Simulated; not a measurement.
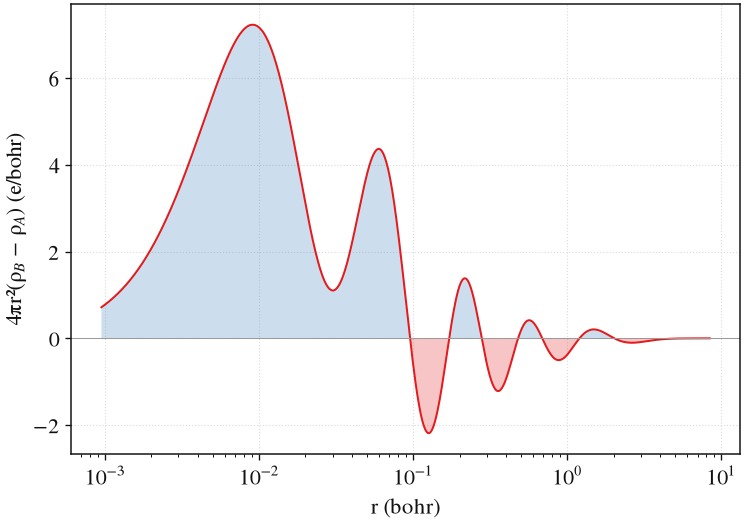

The neutral iodine atom in [Kr] 4d10 5s2 5p5 (open shells shared over both j by 2j + 1) was computed with two values of the speed of light (atomic units): c = 137.036; c = 1370.36. Theory: Dirac Kohn-Sham, PBE, spin-unpolarised, spherical densities, point nucleus (computed with the in-house radial solver).

The plot shows the radial density of run B less that of run A; on the logarithmic r axis, areas aren't charges.

> Which run is A and which is B? Where does the charge move?

A is c = 1370.36; B is c = 137.036. B holds 0.55 electrons more than A where the difference is positive (most at r = 0.0090 bohr) and 0.55 electrons fewer where it is negative (most at r = 0.13 bohr), with no net change.

Run times: of two timed runs behind this, the shorter took 0.13 s of wall time and the longer 0.14 s, on one thread (processor not recorded).
